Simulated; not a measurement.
Consider HgS (P3_221).

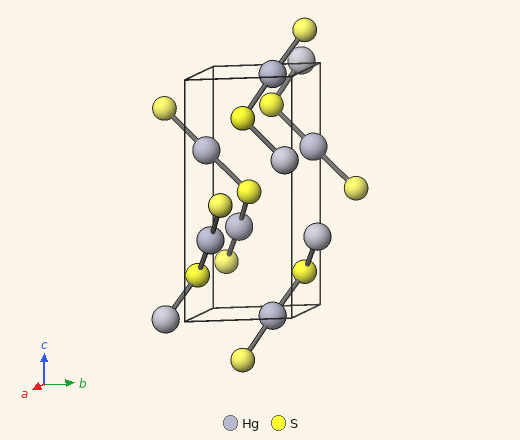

The structure (mercury light grey, sulfur yellow). Some periodic images of atoms are drawn too.

Symmetry: P3_221, No. 154, trigonal system. Conventional cell: a = 4.431 Å, b = 4.431 Å, c = 9.746 Å, α = 90.00°, β = 90.00°, γ = 120.00°. Hg has 2 S at 2.39 Å nearest. S has 2 Hg at 2.39 Å nearest. Farther neighbours and most contacts between anions are not listed.

```
Hg S
1.0
     4.43071    0.00000    0.00000
    -2.21535    3.83711    0.00000
     0.00000    0.00000    9.74559
Hg S
3 3
Direct
  0.24155 0.00000 0.66667
  0.75845 0.75845 0.00000
  0.00000 0.24155 0.33333
  0.54349 0.00000 0.16667
  0.45651 0.45651 0.50000
  0.00000 0.54349 0.83333
```

The cell and positions are those that the Materials Project relaxed with its own functionals (PBE, PBE+U or r2SCAN), kept fixed. Spin-orbit coupling is left out unless a run names it. PAW set soft_2, made with PBE.

Gaps computed with an electronic-structure code without a self-energy: LDA 1.54 eV, PBEsol 1.61 eV, PBE 1.68 eV, PBE+SOC 1.69 eV, HSE06 2.61 eV, PBE0 3.28 eV and DDH-PBE0 2.63 eV.

Q: What gap should G0W0 on PBE give (6×6×2 mesh, 985 empty bands, screening to 190 eV, default PAW files)?

About 2.65 eV: on its mesh the run moves the gap from 1.70 eV by +0.97 eV, and the mesh misses the edges by 0.02 eV. Among the scalar-relativistic levels given, DDH-PBE0 is nearest (−0.02 eV). Bands and cutoff are finite, so the gap is not at the basis limit. The miss can reach some tenths of an eV and take either sign; the mesh is an error of its own. The many-body steps are scalar-relativistic: spin-orbit coupling is not in them.

Wall times in the study that this comes from, which may hold more runs than are used here (HgS, 6 atoms, k-mesh 6×6×2, cutoff 420 eV), all on 1 × NVIDIA H100 80GB HBM3 (shared by up to 3 runs) with 3 threads of AMD EPYC 7R13 (Zen 3), shared host:

| run | level | empty bands | screening cutoff | frequencies | wall time |
| --- | --- | --- | --- | --- | --- |
| SCF and bands | PBE | – | – | – | 3.5 s |
| G0W0 | PBE | 985 | 190 eV | contour deformation | 2.2 min |
| SCF and bands | HSE06 | – | – | – | 29 s |
| SCF and bands | PBE, spin-orbit | – | – | – | 4.1 s |
| SCF and bands | PBE0 | – | – | – | 16 s |
| SCF and bands | LDA | – | – | – | 1.8 s |
| SCF and bands | PBEsol | – | – | – | 2.5 s |
| SCF and bands | dielectric-dependent PBE0 | – | – | – | 43 s |

[Paths, hosts, dates, memory and timing lines, banners, echoed tables and standing remarks are left out of the program output.]

[Logs are printed without paths, hosts, clocks, repeated set-up lines and the standing remarks that a program may print on its own settings, such as how far it seeks lower states.]

[Runs of the session that timed out or met a known fault of the program may be left out.]

[Cells called generated may have been cut or substituted from an entry of the Crystallography Open Database or the Materials Project.]

[Hosts, paths, dates, database ids (printed as entryN), source tags and the programs' standing remarks are cut or masked in the printed files.]
